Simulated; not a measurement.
**Single-point calculation of C**

C (P6/mmm, 10 atoms in the cell), computed with DFT, r2SCAN, plane waves, PAW, no spin polarisation.

The structure derives from an entry of the Crystallography Open Database. Figures and captions count atoms from 1; the log counts them from 0 in places.

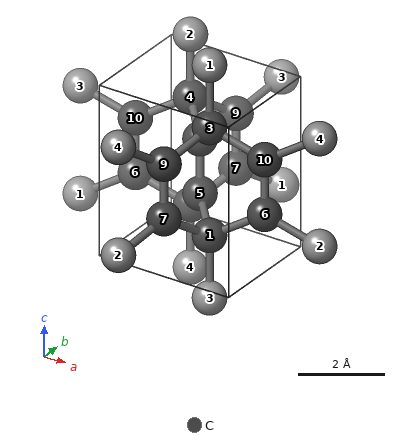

Figure 1. The input geometry (ball-and-stick view of the cell of the calculation, seen slightly off an axis; neighbours outside the cell are drawn fainter; atoms are numbered from 1 in the order of the input).

Input file
```yaml
crystal:
  lattice:
    - [4.7807566066, 0.0, 0.0]
    - [-2.3903783033, 4.1402566706, 0.0]
    - [0.0, 0.0, 4.1433882776]
  atoms:
    - { symbol: C, position: [0.6666666667, 0.3333333333, 0.1832572633] }
    - { symbol: C, position: [0.3333333333, 0.6666666667, 0.1832572633] }
    - { symbol: C, position: [0.6666666667, 0.3333333333, 0.8167427367] }
    - { symbol: C, position: [0.3333333333, 0.6666666667, 0.8167427367] }
    - { symbol: C, position: [0.5, 0.5, 0.3397671756] }
    - { symbol: C, position: [0.0, 0.5, 0.3397671756] }
    - { symbol: C, position: [0.5, 0.0, 0.3397671756] }
    - { symbol: C, position: [0.5, 0.5, 0.6602328244] }
    - { symbol: C, position: [0.5, 0.0, 0.6602328244] }
    - { symbol: C, position: [0.0, 0.5, 0.6602328244] }
kpoints:
  mp_grid: { grid: [12, 12, 8] }
hamiltonian:
  xc: r2scan
scf:
  occupations: { method: gaussian, width: 0.1 }
output:
  forces: true
  eigenvalues: true
  stress: true
```

Run on 2 threads of Intel Xeon @ 2.70GHz, 189 GiB of memory available, shared host.

Command:
```bash
dft run input.yaml --threads 2 --pin off --max-ram 5120MiB --backend cpu --events-out ev --progress --plain --runs-dir out
```

What the program printed
```
Engine: dft, x86_64-unknown-linux-gnu
Pseudopotentials: kind: paw
Pseudopotential: C, paw, valence charge 4, recommended cutoff 500 eV (meta_gga), C.paw
Functional definition: r2SCAN
  parameter k0 = 0.174
  parameter k1 = 0.065
  parameter a1 = 4.9479
  exchange = r2scan_x(k0 = k0, k1 = k1, a1 = a1)
  correlation = r2scan_c
Crystal: 10 atoms, lattice volume = 82.012 Å³
Basis set: ecut = 500 eV, 2097 PW (Γ), exchange–correlation on 144×144×128 points (64 copies of the dense FFT grid, shifted against one another)
Bands: 30, of which v1, the nominal top of the filled ones, is band 20 counted from 1 (19 counted from 0)
Symmetry: 24 space group operations
Space group: P6/mmm (ITA 191), of the structure as read, at distance tolerance 4.3e-5 Å
k-points: 95 of 1152
Non-local potential: C, projectors of the file, l = 0: 2, l = 1: 2, l = 2: 1
PAW form: soft (Blöchl's): semilocal exchange-correlation on the pseudo side does not see the compensation charge
PAW frozen core: C, regenerated for the run's functional (the file was generated under x = pbe(κ = 0.804, μ = 0.2195149727645171), c = pbe(β = 0.06672455060314922))
PAW one-centre angular grid: C, 302 points (default); XC on 239 of its mesh's 2573 points in the sphere
Initial density: superposition of atomic densities (neutral atoms: chi_scale 0, normalization atom), corrected by the library's trained network
Initial wavefunctions: pseudopotential atomic-orbital guess
Functional: x = r2scan, c = r2scan; τ floored in thin density (d = 2e-4 eV/Å³)
SCF iter   1: F=—  HF=-2510.546328 eV  |F-HF|=—  |Δ(HF+E_count)|=         —  Δρ=1.96e-2  dr2=4.11e-1  dr2_τ=2.06e0  ethr=1.77e-3  ⟨swp⟩=5.7  Hψ=13345  notcnv=0  defer=140
preconditioner: auto → Kerker (q_TF=auto, 2.421 Å⁻¹)  [metal: Δε(μ)=0.026 eV  Ē_g=15.995 eV  σ=0.100 eV  W_gap=0.14  n_scr=20 (ndim 8)  ℏωp=25.9 eV  f_vac=0.105  D(μ)=0.50/eV (n_scr^D=0)]
SCF iter   2: F=—  HF=-2510.686408 eV  |F-HF|=—  |Δ(HF+E_count)|=   1.40e-1  Δρ=1.12e-2  dr2=1.28e-1  dr2_τ=3.38e-3  ethr=1.03e-3  ⟨swp⟩=2.7  Hψ=5691  notcnv=0  defer=365
SCF iter   3: F=—  HF=-2510.661351 eV  |F-HF|=—  |Δ(HF+E_count)|=   2.51e-2  Δρ=2.33e-3  dr2=1.06e-2  dr2_τ=3.30e-4  ethr=3.21e-4  ⟨swp⟩=2.0  Hψ=4301  notcnv=0  defer=365
SCF iter   4: F=—  HF=-2510.661602 eV  |F-HF|=—  |Δ(HF+E_count)|=   2.51e-4  Δρ=1.03e-3  dr2=2.11e-3  dr2_τ=2.65e-5  ethr=2.66e-5  ⟨swp⟩=2.7  Hψ=4330  notcnv=0  defer=365
SCF iter   5: F=—  HF=-2510.662478 eV  |F-HF|=—  |Δ(HF+E_count)|=   8.76e-4  Δρ=3.22e-4  dr2=1.88e-4  dr2_τ=4.39e-6  ethr=5.28e-6  ⟨swp⟩=2.5  Hψ=3994  notcnv=0  defer=365
SCF iter   6: F=—  HF=-2510.662710 eV  |F-HF|=—  |Δ(HF+E_count)|=   2.32e-4  Δρ=1.02e-4  dr2=1.46e-5  dr2_τ=2.88e-7  ethr=4.69e-7  ⟨swp⟩=2.2  Hψ=4193  notcnv=0  defer=365
SCF iter   7: F=—  HF=-2510.662735 eV  |F-HF|=—  |Δ(HF+E_count)|=   2.51e-5  Δρ=2.98e-5  dr2=1.40e-6  dr2_τ=2.18e-8  ethr=3.65e-8  ⟨swp⟩=2.2  Hψ=4439  notcnv=0  defer=365
SCF iter   8: F=—  HF=-2510.662736 eV  |F-HF|=—  |Δ(HF+E_count)|=   8.34e-7  Δρ=9.40e-6  dr2=1.58e-7  dr2_τ=2.41e-9  ethr=3.51e-9  ⟨swp⟩=2.2  Hψ=4063  notcnv=0  defer=365
SCF iter   9: F=-2510.662736 eV  HF=-2510.662736 eV  |F-HF|=1.87e-8  |Δ(HF+E_count)|=   1.29e-7  Δρ=3.19e-6  dr2=1.22e-8  dr2_τ=6.07e-10  ethr=2.50e-10  ⟨swp⟩=11.0  Hψ=13578  notcnv=0
SCF 1 converged in 9 iterations: F = -2510.662736 eV  dr2 = 1.22e-8
  greatest PAW one-centre occupation: 0.687 electrons in one spin orbital (limit 2), on the C atom at site 9 (counted from 0), in its partial waves of l = 0
SCF converged after 9 iterations
Free energy (F): -2510.662736 eV
Harris-Foulkes:  -2510.662736 eV  (|F-HF|=1.87e-8)
Internal energy: -2510.658471 eV  (E = F + TS)
E sigma→0 (E₀):  -2510.660604 eV
Entropy (-TS):   -0.004265 eV (-0.426 meV/atom)
Fermi energy:    8.438414 eV
--- Per-component energies (eV) ---
  E_band       = -61.420924
  E_kinetic    = 914.355401
  E_local      = -1622.120140  (includes V_loc(G=0)·N_el)
  E_nonlocal   = 267.268285
  E_hartree    = 532.751078
  E_xc         = -473.843736
  E_vxc        = -655.795748  (∫ρ·V_xc dr)
  E_paw        = -1007.924780  (= ΣΔE_a)
  E_vpaw       = -66.476891  (= ΣTr[D̂ρ^β])
  E_aug_tail   = 0.000043  (compensation charges beyond the density's cutoff)
  E_vtau       = 35.846814  (kinetic-family band-sum trace: ∫τ·v_τ [+ j·A + Jᵃ·Aᵃ] dr)
  E_ewald      = -1120.896885
  E_core_change = -0.247737  (= ΣΔE_core)
  E_smearing   = -0.004265  (= −TS)
  E_closure    = -0.000000  (closes the sum)
  Σ components = -2510.662736   (vs F -2510.662736, Δ=0.00e0)
--- Forces (eV/Å), atoms counted from 1 ---
  atom   1  C      0.00000000    -0.00000000     0.01918407
  atom   2  C     -0.00000000     0.00000000     0.01918407
  atom   3  C      0.00000000    -0.00000000    -0.01918407
  atom   4  C     -0.00000000     0.00000000    -0.01918407
  atom   5  C     -0.00000000     0.00000000     0.32018738
  atom   6  C     -0.00000000     0.00000000     0.32018738
  atom   7  C     -0.00000000     0.00000000     0.32018738
  atom   8  C      0.00000000    -0.00000000    -0.32018738
  atom   9  C      0.00000000    -0.00000000    -0.32018738
  atom  10  C      0.00000000     0.00000000    -0.32018738
  max |Σ_I F_I| component: 7.57e-17 eV/Å
--- Stress (GPa, compression-positive) ---
        5.982564       0.000000      -0.000000
       -0.000000       5.982564       0.000000
       -0.000000       0.000000       1.879225
  P = ⅓ Tr σ = 4.6148 GPa (46.148 kbar)
--- Band table (eV; the first three rows and the last of 95) ---
  k-point 0: bands = ["-13.7019", "-9.3522", "-7.6435", "-7.6435", "-7.4360", "-6.1747", "-3.9148", "-1.5977", "-1.2789", "-1.2789", "-1.2354", "-1.2354", "-0.1245", "-0.1245", "3.7518", "3.7518", "5.3675", "5.8485", "5.8485", "8.4713", "9.9943", "12.2964", "12.2964", "13.1627", "13.1627", "15.2412", "15.3601", "16.8472", "17.1996", "17.1997"]
  k-point 1: bands = ["-13.6034", "-9.2457", "-8.4247", "-7.5802", "-7.5802", "-5.0222", "-4.5829", "-1.9537", "-1.9537", "-1.1729", "-1.1729", "-0.8693", "0.6392", "0.6392", "3.4025", "3.4025", "4.9720", "5.9536", "5.9536", "8.4938", "10.1047", "12.0972", "12.0972", "13.7042", "13.7042", "14.9294", "15.1644", "16.8769", "17.1627", "17.1627"]
  k-point 2: bands = ["-13.3161", "-9.6682", "-8.9273", "-7.4103", "-7.4103", "-5.6995", "-3.2912", "-2.8901", "-2.8901", "-0.8664", "-0.8664", "0.3677", "1.6822", "1.6822", "2.6138", "2.6138", "3.8891", "6.1589", "6.1589", "8.5497", "10.4369", "11.6688", "11.6688", "13.9682", "14.9813", "15.1093", "15.1093", "16.3198", "16.9104", "16.9814"]
  k-point 94: bands = ["-11.1931", "-11.1931", "-9.9310", "-9.9310", "-7.3969", "-4.2664", "-2.5090", "-2.5090", "-0.8195", "-0.8195", "1.5430", "1.5430", "1.5673", "1.5673", "1.7677", "2.1275", "2.6670", "4.4708", "6.3103", "6.3103", "8.1488", "11.3309", "11.3309", "15.5822", "15.5822", "16.4753", "17.0741", "17.2884", "17.3143", "17.3143"]
```

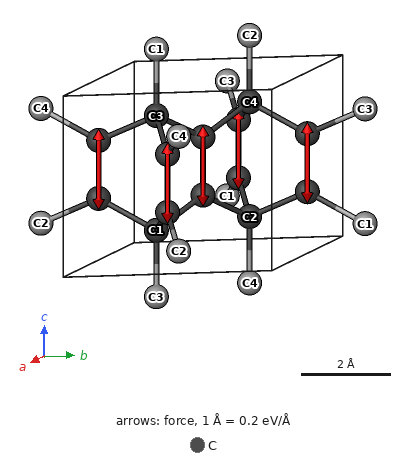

Figure 2. Forces on the atoms as red arrows (ball-and-stick view of the cell of the calculation, seen slightly off an axis; neighbours outside the cell are drawn fainter; atoms are numbered from 1 in the order of the input); the smallest are left out. The largest act on C5, C6, C7, C8, C9, C10 (0.32 eV/Å). The geometry is not a stationary point of this energy.

Results in brief

```csv
quantity,value
outcome,converged
space group (tolerance 0.01 Å),P6/mmm (191)
electrons treated,40
free energy,−2510.6627 eV
Fermi energy,8.438 eV
gap on the k-point mesh,none (metallic)
pressure,4.61 GPa
largest force (length of the vector),0.320 eV/Å
wall time,19 s (CPU time 37 s)
peak memory,0.66 GiB
```

Remarks

Settings chosen away from the usual ones: hamiltonian.xc set to r2scan (from pbe); basis.ecutwfc removed.
